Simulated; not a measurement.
# LiPb: a two-dimensional strain map, part 2 of 3

Aim: for LiPb, map the energy over biaxial and axial strain.

DFT PBEsol, scalar-relativistic, plane waves, PAW.

## Step 12: p = -0.050, q = -0.025

Contents of input.yaml:

```yaml
crystal:
  lattice:
    - [2.3688252697, 1.3676419071, 2.01110325]
    - [-2.3688252697, 1.3676419071, 2.01110325]
    - [0.0, -2.7352838143, 2.01110325]
  atoms:
    - { symbol: Li, position: [0.5, 0.5, 0.5] }
    - { symbol: Pb, position: [0.0, 0.0, 0.0] }
basis:
  ecutwfc: 420
kpoints:
  mp_grid: { grid: [12, 12, 12] }
hamiltonian:
  xc: pbesol
scf:
  occupations: { method: gaussian, width: 0.15 }
output:
  forces: true
  stress: true
  eigenvalues: true
```

Run with:

```sh
$ dft run input.yaml --threads 1 --pin off --max-ram 2560MiB --backend cpu --events-out ev --progress --plain --runs-dir out
```

What it wrote, cut to the lines that bear on the results:

```text
Warning: RAYON_NUM_THREADS=1 ignored (pool sized by the plan → 1); use --threads N
[...]
Pseudopotentials: kind: paw
Pseudopotential: Li, paw, valence charge 3, recommended cutoff 420 eV (normal), Li.paw
Pseudopotential: Pb, paw, valence charge 14, recommended cutoff 420 eV (normal), Pb.paw
Functional definition: PBEsol
[...]
Crystal: 2 atoms, lattice volume = 39.092 Å³
[...]
  atom   1  Li     0.00000000     0.00000000    -0.00000000
  atom   2  Pb    -0.00000000     0.00000000     0.00000000
[...]
--- Stress (GPa, compression-positive) ---
        5.422992       0.000000       0.000000
        0.000000       5.422992       0.000000
        0.000000       0.000000       3.684633
  P = ⅓ Tr σ = 4.8435 GPa (48.435 kbar)
--- Band table (eV; the first three rows and the last of 189) ---
  k-point 0: bands = ["-36.3162", "-7.3480", "-7.3480", "-6.9868", "-6.9868", "-6.9769", "-1.5295", "11.9809", "11.9809", "12.2667", "16.3137", "16.4836", "16.4836"]
[...]
```

It took 6 s on 1 thread of Arm Neoverse V1, shared host; peak memory 0.36 GiB.

## Step 13: At p = -0.050, q = 0.025

input.yaml, as its differences from that of step 12:

```diff
@@ -2,5 +2,5 @@
   lattice:
-    - [2.3688252697, 1.3676419071, 2.01110325]
-    - [-2.3688252697, 1.3676419071, 2.01110325]
-    - [0.0, -2.7352838143, 2.01110325]
+    - [2.3688252697, 1.3676419071, 2.11423675]
+    - [-2.3688252697, 1.3676419071, 2.11423675]
+    - [0.0, -2.7352838143, 2.11423675]
   atoms:
```

Run with:

```sh
$ dft run input.yaml --threads 1 --pin off --max-ram 2560MiB --backend cpu --events-out ev --progress --plain --runs-dir out
```

What it wrote, cut to the lines that bear on the results:

```text
Warning: RAYON_NUM_THREADS=1 ignored (pool sized by the plan → 1); use --threads N
[...]
[... 4 set-up lines as earlier in the session ...]
[...]
Crystal: 2 atoms, lattice volume = 41.097 Å³
[...]
  atom   1  Li     0.00000000    -0.00000000     0.00000000
  atom   2  Pb     0.00000000     0.00000000     0.00000000
[...]
--- Stress (GPa, compression-positive) ---
        3.380025       0.000000       0.000000
        0.000000       3.380025       0.000000
        0.000000       0.000000       0.465826
  P = ⅓ Tr σ = 2.4086 GPa (24.086 kbar)
--- Band table (eV; the first three rows and the last of 189) ---
  k-point 0: bands = ["-36.9603", "-7.9210", "-7.9210", "-7.6214", "-7.6214", "-7.6053", "-1.8858", "11.1967", "11.1967", "11.8199", "15.1919", "15.7180", "15.7180"]
[...]
```

It took 6.1 s on 1 thread of Arm Neoverse V1, shared host; peak memory 0.36 GiB.

## Step 14: p = -0.025, q = -0.050

input.yaml, as its differences from that of step 13:

```diff
@@ -2,5 +2,5 @@
   lattice:
-    - [2.3688252697, 1.3676419071, 2.11423675]
-    - [-2.3688252697, 1.3676419071, 2.11423675]
-    - [0.0, -2.7352838143, 2.11423675]
+    - [2.4311627768, 1.4036324836, 1.9595365]
+    - [-2.4311627768, 1.4036324836, 1.9595365]
+    - [0.0, -2.8072649673, 1.9595365]
   atoms:
```

Run with:

```sh
$ dft run input.yaml --threads 1 --pin off --max-ram 2560MiB --backend cpu --events-out ev --progress --plain --runs-dir out
```

What it wrote, cut to the lines that bear on the results:

```text
[...]
SCF converged after 7 iterations
Free energy (F): -11958.489296 eV
[...]
E sigma→0 (E₀):  -11958.484722 eV
Entropy (-TS):   -0.009147 eV (-4.574 meV/atom)
Fermi energy:    9.379547 eV
[...]
--- Forces (eV/Å), atoms counted from 1 ---
  atom   1  Li     0.00000000     0.00000000     0.00000000
  atom   2  Pb     0.00000000     0.00000000     0.00000000
[...]
--- Stress (GPa, compression-positive) ---
        3.194643       0.000000       0.000000
        0.000000       3.194643      -0.000000
        0.000000      -0.000000       3.885012
  P = ⅓ Tr σ = 3.4248 GPa (34.248 kbar)
--- Band table (eV; the first three rows and the last of 189) ---
  k-point 0: bands = ["-36.6606", "-7.6420", "-7.6420", "-7.3063", "-7.3029", "-7.3029", "-1.7172", "11.6399", "11.7367", "11.7367", "15.7053", "16.0558", "16.0558"]
[...]
```

Wall time 6 s (1 thread of Arm Neoverse V1, shared host); peak memory 0.36 GiB.

## Step 15: At p = -0.025, q = 0.000

input.yaml, as its differences from that of step 14:

```diff
@@ -2,5 +2,5 @@
   lattice:
-    - [2.4311627768, 1.4036324836, 1.9595365]
-    - [-2.4311627768, 1.4036324836, 1.9595365]
-    - [0.0, -2.8072649673, 1.9595365]
+    - [2.4311627768, 1.4036324836, 2.06267]
+    - [-2.4311627768, 1.4036324836, 2.06267]
+    - [0.0, -2.8072649673, 2.06267]
   atoms:
@@ -20 +20,5 @@
   eigenvalues: true
+  write_density: true
+  write_potential: true
+  elf: true
+  volumetric_format: npy
```

Run with:

```sh
$ dft run input.yaml --threads 1 --pin off --max-ram 2560MiB --backend cpu --events-out ev --progress --plain --runs-dir out
```

What it wrote, cut to the lines that bear on the results:

```text
[...]
SCF converged after 7 iterations
Free energy (F): -11958.514006 eV
[...]
E sigma→0 (E₀):  -11958.509106 eV
Entropy (-TS):   -0.009800 eV (-4.900 meV/atom)
Fermi energy:    8.711492 eV
[...]
--- Forces (eV/Å), atoms counted from 1 ---
  atom   1  Li     0.00000000     0.00000000     0.00000000
  atom   2  Pb     0.00000000     0.00000000     0.00000000
[...]
--- Stress (GPa, compression-positive) ---
        1.595032      -0.000000       0.000000
        0.000000       1.595032       0.000000
        0.000000       0.000000       0.196913
  P = ⅓ Tr σ = 1.1290 GPa (11.290 kbar)
--- Band table (eV; the first three rows and the last of 189) ---
  k-point 0: bands = ["-37.3161", "-8.2127", "-8.2127", "-7.9290", "-7.9290", "-7.9216", "-2.0748", "10.9186", "10.9186", "11.1934", "14.5656", "15.2642", "15.2642"]
[...]
```

It took 8.5 s on 1 thread of Arm Neoverse V1, shared host; peak memory 0.37 GiB.

Axes a, b and c in the maps are those of this run's conventional cell (a, b, c = 4.862, 4.862, 6.188 Å).

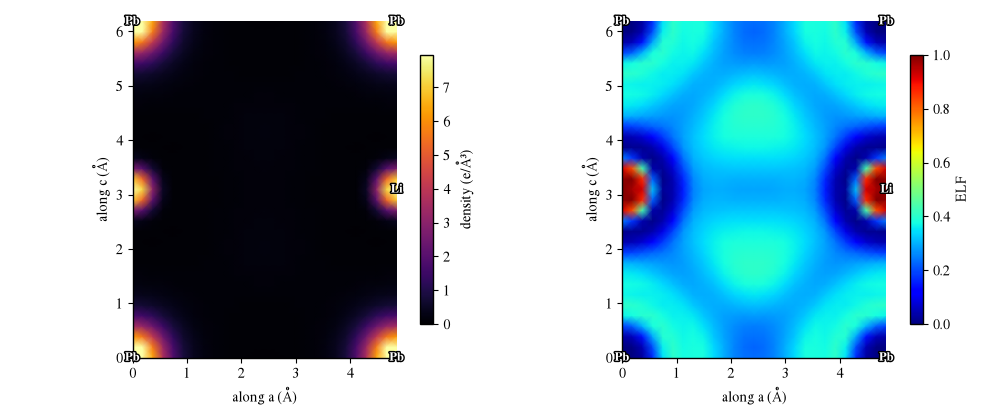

Density (left) and ELF (right) in a lattice plane of the grid's cell (edges 4.86 and 6.19 Å, at 0.000 of the third edge), which holds Li and Pb. Only atoms in the plane are labelled; the density scale stops at 7.96 e/Å³. Both are smooth fields of the valence electrons: close to the nuclei they are not physical.

## Step 16: p = -0.025, q = 0.050

Contents of input.yaml:

```yaml
crystal:
  lattice:
    - [2.4311627768, 1.4036324836, 2.1658035]
    - [-2.4311627768, 1.4036324836, 2.1658035]
    - [0.0, -2.8072649673, 2.1658035]
  atoms:
    - { symbol: Li, position: [0.5, 0.5, 0.5] }
    - { symbol: Pb, position: [0.0, 0.0, 0.0] }
basis:
  ecutwfc: 420
kpoints:
  mp_grid: { grid: [12, 12, 12] }
hamiltonian:
  xc: pbesol
scf:
  occupations: { method: gaussian, width: 0.15 }
output:
  forces: true
  stress: true
  eigenvalues: true
```

Run with:

```sh
$ dft run input.yaml --threads 1 --pin off --max-ram 2560MiB --backend cpu --events-out ev --progress --plain --runs-dir out
```

What it wrote, cut to the lines that bear on the results:

```text
[...]
SCF converged after 7 iterations
Free energy (F): -11958.499845 eV
[...]
E sigma→0 (E₀):  -11958.494834 eV
Entropy (-TS):   -0.010021 eV (-5.011 meV/atom)
Fermi energy:    8.086655 eV
[...]
--- Forces (eV/Å), atoms counted from 1 ---
  atom   1  Li     0.00000000     0.00000000     0.00000000
  atom   2  Pb    -0.00000000     0.00000000    -0.00000000
[...]
--- Stress (GPa, compression-positive) ---
        0.212997       0.000000       0.000000
        0.000000       0.212997       0.000000
        0.000000       0.000000      -2.213115
  P = ⅓ Tr σ = -0.5957 GPa (-5.957 kbar)
--- Band table (eV; the first three rows and the last of 189) ---
  k-point 0: bands = ["-37.9123", "-8.7448", "-8.7448", "-8.5093", "-8.5093", "-8.4979", "-2.4014", "10.1962", "10.1962", "10.7908", "13.5553", "14.5723", "14.5723"]
[...]
```

Run time: 6.4 s. Hardware: 1 thread of Arm Neoverse V1, shared host; peak memory 0.37 GiB.

## Step 17: At p = 0.000, q = -0.025

input.yaml, as its differences from that of step 16:

```diff
@@ -2,5 +2,5 @@
   lattice:
-    - [2.4311627768, 1.4036324836, 2.1658035]
-    - [-2.4311627768, 1.4036324836, 2.1658035]
-    - [0.0, -2.8072649673, 2.1658035]
+    - [2.4935002839, 1.4396230601, 2.01110325]
+    - [-2.4935002839, 1.4396230601, 2.01110325]
+    - [0.0, -2.8792461203, 2.01110325]
   atoms:
```

Run with:

```sh
$ dft run input.yaml --threads 1 --pin off --max-ram 2560MiB --backend cpu --events-out ev --progress --plain --runs-dir out
```

What it wrote, cut to the lines that bear on the results:

```text
[...]
SCF converged after 7 iterations
Free energy (F): -11958.522533 eV
[...]
E sigma→0 (E₀):  -11958.517869 eV
Entropy (-TS):   -0.009327 eV (-4.664 meV/atom)
Fermi energy:    8.404392 eV
[...]
--- Forces (eV/Å), atoms counted from 1 ---
  atom   1  Li    -0.00000000     0.00000000     0.00000000
  atom   2  Pb     0.00000000     0.00000000    -0.00000000
[...]
--- Stress (GPa, compression-positive) ---
       -0.054313       0.000000       0.000000
        0.000000      -0.054313      -0.000000
       -0.000000      -0.000000       0.458759
  P = ⅓ Tr σ = 0.1167 GPa (1.167 kbar)
--- Band table (eV; the first three rows and the last of 189) ---
  k-point 0: bands = ["-37.6349", "-8.4847", "-8.4847", "-8.2213", "-8.2188", "-8.2188", "-2.2458", "10.6110", "10.7006", "10.7006", "14.0176", "14.8777", "14.8777"]
[...]
```

Run time: 6.3 s. Hardware: 1 thread of Arm Neoverse V1, shared host; peak memory 0.37 GiB.

## Step 18: At p = 0.000, q = 0.025

input.yaml, as its differences from that of step 17:

```diff
@@ -2,5 +2,5 @@
   lattice:
-    - [2.4935002839, 1.4396230601, 2.01110325]
-    - [-2.4935002839, 1.4396230601, 2.01110325]
-    - [0.0, -2.8792461203, 2.01110325]
+    - [2.4935002839, 1.4396230601, 2.11423675]
+    - [-2.4935002839, 1.4396230601, 2.11423675]
+    - [0.0, -2.8792461203, 2.11423675]
   atoms:
```

Run with:

```sh
$ dft run input.yaml --threads 1 --pin off --max-ram 2560MiB --backend cpu --events-out ev --progress --plain --runs-dir out
```

What it wrote, cut to the lines that bear on the results:

```text
[...]
SCF converged after 7 iterations
Free energy (F): -11958.508433 eV
[...]
E sigma→0 (E₀):  -11958.503438 eV
Entropy (-TS):   -0.009989 eV (-4.995 meV/atom)
Fermi energy:    7.802432 eV
[...]
--- Forces (eV/Å), atoms counted from 1 ---
  atom   1  Li     0.00000000    -0.00000000     0.00000000
  atom   2  Pb     0.00000000     0.00000000    -0.00000000
[...]
--- Stress (GPa, compression-positive) ---
       -1.125922       0.000000       0.000000
        0.000000      -1.125922       0.000000
        0.000000       0.000000      -2.269509
  P = ⅓ Tr σ = -1.5071 GPa (-15.071 kbar)
--- Band table (eV; the first three rows and the last of 189) ---
  k-point 0: bands = ["-38.2420", "-9.0138", "-9.0138", "-8.7914", "-8.7914", "-8.7860", "-2.5734", "9.9479", "9.9479", "10.2109", "12.9915", "14.1622", "14.1622"]
[...]
```

Wall time 6.6 s (1 thread of Arm Neoverse V1, shared host); peak memory 0.37 GiB.

## Step 19: Point p = 0.025, q = -0.050

input.yaml, as its differences from that of step 18:

```diff
@@ -2,5 +2,5 @@
   lattice:
-    - [2.4935002839, 1.4396230601, 2.11423675]
-    - [-2.4935002839, 1.4396230601, 2.11423675]
-    - [0.0, -2.8792461203, 2.11423675]
+    - [2.555837791, 1.4756136366, 1.9595365]
+    - [-2.555837791, 1.4756136366, 1.9595365]
+    - [0.0, -2.9512272733, 1.9595365]
   atoms:
```

Run with:

```sh
$ dft run input.yaml --threads 1 --pin off --max-ram 2560MiB --backend cpu --events-out ev --progress --plain --runs-dir out
```

What it wrote, cut to the lines that bear on the results:

```text
[...]
SCF converged after 7 iterations
Free energy (F): -11958.507057 eV
[...]
E sigma→0 (E₀):  -11958.502021 eV
Entropy (-TS):   -0.010073 eV (-5.036 meV/atom)
Fermi energy:    8.113070 eV
[...]
--- Forces (eV/Å), atoms counted from 1 ---
  atom   1  Li    -0.00000000     0.00000000     0.00000000
  atom   2  Pb     0.00000000     0.00000000     0.00000000
[...]
--- Stress (GPa, compression-positive) ---
       -1.427830      -0.000000      -0.000000
       -0.000000      -1.427830      -0.000000
       -0.000000      -0.000000       1.022195
  P = ⅓ Tr σ = -0.6112 GPa (-6.112 kbar)
--- Band table (eV; the first three rows and the last of 189) ---
  k-point 0: bands = ["-37.9150", "-8.7398", "-8.7398", "-8.5061", "-8.4930", "-8.4930", "-2.4011", "10.0710", "10.5379", "10.5379", "13.5419", "14.5557", "14.5557"]
[...]
```

Wall time 6.5 s (1 thread of Arm Neoverse V1, shared host); peak memory 0.37 GiB.

## Step 20: Point p = 0.025, q = 0.000

input.yaml, as its differences from that of step 19:

```diff
@@ -2,5 +2,5 @@
   lattice:
-    - [2.555837791, 1.4756136366, 1.9595365]
-    - [-2.555837791, 1.4756136366, 1.9595365]
-    - [0.0, -2.9512272733, 1.9595365]
+    - [2.555837791, 1.4756136366, 2.06267]
+    - [-2.555837791, 1.4756136366, 2.06267]
+    - [0.0, -2.9512272733, 2.06267]
   atoms:
```

Run with:

```sh
$ dft run input.yaml --threads 1 --pin off --max-ram 2560MiB --backend cpu --events-out ev --progress --plain --runs-dir out
```

What it wrote, cut to the lines that bear on the results:

```text
[...]
SCF converged after 7 iterations
Free energy (F): -11958.498884 eV
[...]
E sigma→0 (E₀):  -11958.493894 eV
Entropy (-TS):   -0.009979 eV (-4.990 meV/atom)
Fermi energy:    7.525656 eV
[...]
--- Forces (eV/Å), atoms counted from 1 ---
  atom   1  Li     0.00000000     0.00000000    -0.00000000
  atom   2  Pb    -0.00000000     0.00000000     0.00000000
[...]
--- Stress (GPa, compression-positive) ---
       -2.345036       0.000000       0.000000
        0.000000      -2.345036      -0.000000
       -0.000000      -0.000000      -1.965400
  P = ⅓ Tr σ = -2.2185 GPa (-22.185 kbar)
--- Band table (eV; the first three rows and the last of 189) ---
  k-point 0: bands = ["-38.5377", "-9.2659", "-9.2659", "-9.0595", "-9.0577", "-9.0577", "-2.7303", "9.6700", "9.7525", "9.7525", "12.4977", "13.8122", "13.8122"]
[...]
```

Wall time 8.6 s (1 thread of Arm Neoverse V1, shared host); peak memory 0.38 GiB.

## Step 21: At p = 0.025, q = 0.050

input.yaml, as its differences from that of step 20:

```diff
@@ -2,5 +2,5 @@
   lattice:
-    - [2.555837791, 1.4756136366, 2.06267]
-    - [-2.555837791, 1.4756136366, 2.06267]
-    - [0.0, -2.9512272733, 2.06267]
+    - [2.555837791, 1.4756136366, 2.1658035]
+    - [-2.555837791, 1.4756136366, 2.1658035]
+    - [0.0, -2.9512272733, 2.1658035]
   atoms:
```

Run with:

```sh
$ dft run input.yaml --threads 1 --pin off --max-ram 2560MiB --backend cpu --events-out ev --progress --plain --runs-dir out
```

What it wrote, cut to the lines that bear on the results:

```text
[...]
SCF converged after 7 iterations
Free energy (F): -11958.454623 eV
[...]
E sigma→0 (E₀):  -11958.449262 eV
Entropy (-TS):   -0.010722 eV (-5.361 meV/atom)
Fermi energy:    6.983277 eV
[...]
--- Forces (eV/Å), atoms counted from 1 ---
  atom   1  Li     0.00000000     0.00000000    -0.00000000
  atom   2  Pb    -0.00000000     0.00000000    -0.00000000
[...]
--- Stress (GPa, compression-positive) ---
       -3.031499       0.000000       0.000000
        0.000000      -3.031499       0.000000
        0.000000       0.000000      -3.957951
  P = ⅓ Tr σ = -3.3403 GPa (-33.403 kbar)
--- Band table (eV; the first three rows and the last of 189) ---
  k-point 0: bands = ["-39.1011", "-9.7564", "-9.7564", "-9.5822", "-9.5822", "-9.5786", "-3.0321", "9.0595", "9.0595", "9.3099", "11.5734", "13.1638", "13.1638"]
[...]
```

Wall time 8.3 s (1 thread of Arm Neoverse V1, shared host); peak memory 0.38 GiB.

[end of part 2 of 3]
